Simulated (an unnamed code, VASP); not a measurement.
# Hf16O33: VASP beside the unnamed code

Wanted: the spread between two codes on one cell, functional and k mesh. The structure shown is the end of the VASP relaxation below.

Method: plane waves, with VASP 6.6.1 beside it; single point at PBEsol, in the unnamed code.

### 1. Starting point

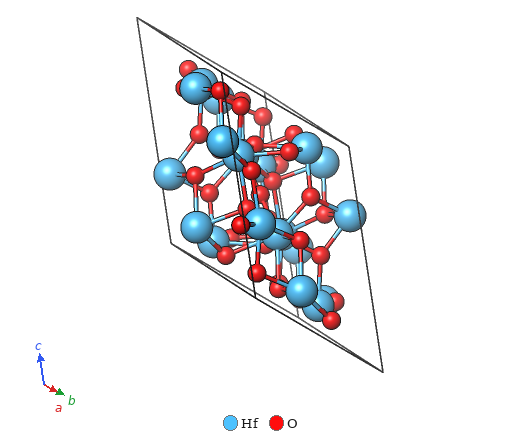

Start, viewed slightly off an axis; hafnium blue, oxygen red. Some periodic images of atoms are drawn too.

The cell holds 49 atoms: 16 Hf and 33 O. Cell: a = 9.447 Å, b = 8.418 Å, c = 9.447 Å, α = 110.8°, β = 113.9°, γ = 108.2°. It derives from HfO2. Nearest the centre at fractional (0.250, 0.250, 0.000): O49 at 0.02 Å, Hf6 at 2.09 Å, Hf13 at 2.11 Å, O22 at 2.22 Å, O29 at 2.23 Å, O26 at 2.40 Å, O17 at 2.41 Å, O40 at 2.68 Å. The cell carries charge −1.

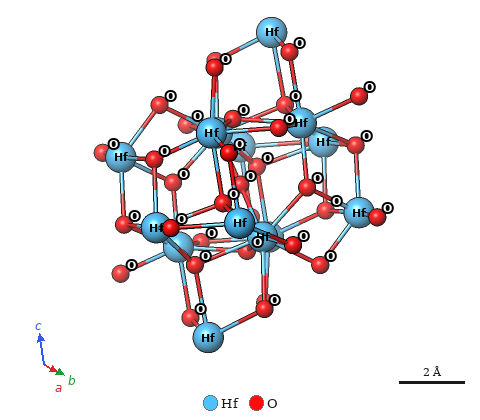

The atoms within 5 Å of the centre.

### 2. VASP: relaxation, PBEsol

This run makes the geometry at which the two programs are then compared.

Lines of VASP's logs that name or quote its potential files are left out.

File INCAR:

```
SYSTEM = Hf16O33
PREC = Normal
ENCUT = 400
EDIFF = 1E-05
NELM = 120
ISMEAR = 0
SIGMA = 0.05
LREAL = Auto
ALGO = Fast
GGA = PS
NELECT = 263
ISPIN = 2
MAGMOM = 0 0 0 0 0 0 0 0 0 0 0 0 0 0 0 0 0.6 0 0 0 0 0.6 0 0 0 0 0 0 0.6 0 0 0 0 0 0 0 0 0 0 0 0 0 0 0 0 0 0 0 0.6
LASPH = .TRUE.
LMAXMIX = 4
LORBIT = 11
LWAVE = True
LCHARG = .FALSE.
KPAR = 4
NCORE = 2
IBRION = 2
NSW = 50
ISIF = 2
EDIFFG = -0.03
POTIM = 0.4
MAXMIX = 40
ISYM = 0
```

File POSCAR:

```
Hf16O33
1.0
   -5.9673531372      5.1550931106      5.2013982453
    4.2103679982     -5.1550931106      5.1530429201
    5.9673531372      5.1550931106     -5.2013982453
Hf O
16 33
Direct
    0.5852304300      0.4944742100      0.3706138500
    0.0818768200      0.9923264200      0.3670382700
    0.0846174600      0.4919746400      0.8673276600
    0.5818768200      0.9923264200      0.8670382700
    0.8747118500      0.7576735800      0.8395504000
    0.3739876600      0.2584540100      0.8412861800
    0.3747118500      0.7576735800      0.3395504000
    0.8747118500      0.2576735800      0.3395504000
    0.4181231800      0.5076735800      0.6329617300
    0.9193691700      0.0071612400      0.6324467000
    0.9181231800      0.5076735800      0.1329617300
    0.4219557100      0.0159824400      0.1412015400
    0.1209711800      0.2413724400      0.1542216400
    0.6252881500      0.7423264200      0.1604496000
    0.6252881500      0.2423264200      0.6604496000
    0.1252881500      0.7423264200      0.6604496000
    0.5084004100      0.4591707000      0.1221475200
    0.0048688100      0.9563200200      0.1176422900
    0.0048688100      0.4563200200      0.6176422900
    0.5048688100      0.9563200200      0.6176422900
    0.6613222700      0.7936799800      0.7985487900
    0.1605343500      0.2888109300      0.7956291500
    0.1613222700      0.7936799800      0.2985487900
    0.6613222700      0.2936799800      0.2985487900
    0.4951311900      0.5436799800      0.8823577100
    0.9898422900      0.0412966700      0.8832543200
    0.9951311900      0.5436799800      0.3823577100
    0.4951311900      0.0436799800      0.3823577100
    0.3388113700      0.2067624000      0.2057158300
    0.8386777300      0.7063200200      0.2014512100
    0.8386777300      0.2063200200      0.7014512100
    0.3386777300      0.7063200200      0.7014512100
    0.8616918800      0.7143103300      0.5947293400
    0.3616918800      0.2143103300      0.5947293400
    0.3616918800      0.7143103300      0.0947293400
    0.8616918800      0.2143103300      0.0947293400
    0.3781227400      0.5385450300      0.4018855100
    0.8804190100      0.0356896700      0.3973815500
    0.8804190100      0.5356896700      0.8973815500
    0.3793480300      0.0393455300      0.8960918000
    0.1383081200      0.2856896700      0.4052706600
    0.6383081200      0.7856896700      0.4052706600
    0.6383081200      0.2856896700      0.9052706600
    0.1383081200      0.7856896700      0.9052706600
    0.6195809900      0.4643103300      0.6026184500
    0.1158829200      0.9585753600      0.5987203300
    0.1131419100      0.4606135700      0.0988204400
    0.6195809900      0.9643103300      0.1026184500
    0.2481197900      0.2507390100      0.0001700500
```

File KPOINTS:

```
Automatic mesh
0
Gamma
2 2 2
0 0 0
```

PAW data sets: Hf and O (PBE family, release 64).

Command:

```console
$ mpirun -np 8 vasp_std
```

Numbers of over 12 decimals in the logs are rounded to 6 here.

The program printed:

```text
[banner, memory and clock lines left out]
running    8 mpi-ranks, on    1 nodes
[...]
|                                                                             |
|               ----> ADVICE to this user running VASP <----                  |
|                                                                             |
|     You enforced a specific xc type in the INCAR file but a different       |
|     [... a line on the potential file left out ...]
|     I HOPE YOU KNOW WHAT YOU ARE DOING!                                     |
|                                                                             |

 LDA part: xc-table for (Slater+PW92), standard interpolation
 POSCAR, INCAR and KPOINTS ok, starting setup
[...]
entering main loop
       N       E                     dE             d eps       ncg     rms          rms(c)
DAV:   1     0.135291157999E+04    0.13529E+04   -0.11963E+05  5056   0.127E+03
DAV:   2    -0.466203926197E+03   -0.18191E+04   -0.17756E+04  6264   0.307E+02
[...]
[... from here on, the cycles between the ionic steps are left out ...]
   2 F= -.50807266E+03 E0= -.50807266E+03  d E =-.193874E+01  mag=     0.9999
  24 F= -.50933222E+03 E0= -.50933222E+03  d E =-.173071E-02  mag=     1.0000
  25 F= -.50933226E+03 E0= -.50933226E+03  d E =-.177880E-02  mag=     1.0000
  26 F= -.50933387E+03 E0= -.50933387E+03  d E =-.160763E-02  mag=     1.0000
  27 F= -.50933395E+03 E0= -.50933395E+03  d E =-.168224E-02  mag=     1.0000
  28 F= -.50933512E+03 E0= -.50933512E+03  d E =-.117554E-02  mag=     1.0000
  29 F= -.50933514E+03 E0= -.50933514E+03  d E =-.119900E-02  mag=     1.0000
  30 F= -.50933603E+03 E0= -.50933603E+03  d E =-.889049E-03  mag=     1.0000
  31 F= -.50933604E+03 E0= -.50933604E+03  d E =-.898005E-03  mag=     1.0000
  32 F= -.50933653E+03 E0= -.50933653E+03  d E =-.490526E-03  mag=     1.0000
  33 F= -.50933653E+03 E0= -.50933653E+03  d E =-.490767E-03  mag=     1.0000
  34 F= -.50933686E+03 E0= -.50933686E+03  d E =-.330621E-03  mag=     1.0000
  35 F= -.50933686E+03 E0= -.50933686E+03  d E =-.331465E-03  mag=     1.0000
  36 F= -.50933708E+03 E0= -.50933708E+03  d E =-.210612E-03  mag=     1.0000
  37 F= -.50933708E+03 E0= -.50933708E+03  d E =-.217001E-03  mag=     1.0000
[...]
reached required accuracy - stopping structural energy minimisation
 writing wavefunctions
```

Parts of OUTCAR (step 2):

```text
 POSITION                                       TOTAL-FORCE (eV/Angst)
 -----------------------------------------------------------------------------------
      0.77013      2.37824      3.65575        -0.016413     -0.001966     -0.005400
      1.67568      2.34969     -1.45975         0.007468     -0.006092      0.009267
      6.78314      2.30778     -1.53427        -0.012013     -0.014081      0.006268
      5.86840      2.37547      3.63041        -0.007427     -0.013955      0.002522
      3.00035      4.88737      4.03601        -0.004376      0.003205      0.006044
      4.02079      5.00250     -1.16869         0.004131      0.001427      0.003617
      2.97423     -0.22296      4.06580         0.007780      0.023348     -0.007437
     -2.11931      4.93767      4.13970         0.001545      0.001165      0.001891
      3.41876      2.80438      1.43254         0.000512     -0.012417      0.004552
     -1.64613      7.92507      1.51507         0.001393     -0.008258     -0.002079
     -2.52954      2.77582      6.69628         0.012222      0.010941     -0.019944
     -1.69056      2.84596      1.50521         0.006503      0.010278      0.010338
      1.08050      0.15357      1.13792         0.014148      0.004956     -0.004766
      0.33550      0.26561      6.29182        -0.002297     -0.001059      0.002838
[...]
-----------------------------------------------------------------------------------
    total drift:                                0.035141     -0.021082     -0.054031

  FREE ENERGIE OF THE ION-ELECTRON SYSTEM (eV)
  ---------------------------------------------------
  free  energy   TOTEN  =      -509.3370815879 eV

  energy  without entropy=     -509.3370815879  energy(sigma->0) =     -509.33708159

 reached required accuracy - stopping structural energy minimisation

 magnetization (x)
# of ion       s       p       d       tot
------------------------------------------
    1       -0.001  -0.001  -0.005  -0.007
    2       -0.000   0.000  -0.000  -0.000
    3       -0.001  -0.001  -0.000  -0.002
    4       -0.000   0.000  -0.000  -0.000
    5       -0.000   0.000   0.001   0.001
    6       -0.002  -0.003  -0.016  -0.021
    7        0.000   0.000   0.001   0.001
    8       -0.000  -0.000   0.000   0.000
    9       -0.000   0.000  -0.000  -0.000
   10       -0.001  -0.001  -0.004  -0.006
   11       -0.000   0.000  -0.000  -0.000
   12       -0.001  -0.001  -0.001  -0.002
   13       -0.002  -0.003  -0.016  -0.021
[...]
--------------------------------------------------
tot          0.010   0.882  -0.040   0.851

[... 1 further part left out ...]
```

[end of part 1 of 2]

[Lines on the potential files, build, host, timing and source positions are cut from VASP's logs without a mark.]

[Logs are printed without paths, hosts, clocks, repeated set-up lines and the standing remarks that a program may print on its own settings, such as how far it seeks lower states.]

[Hosts, paths, dates, database ids (printed as entryN), source tags and the programs' standing remarks are cut or masked in the printed files.]
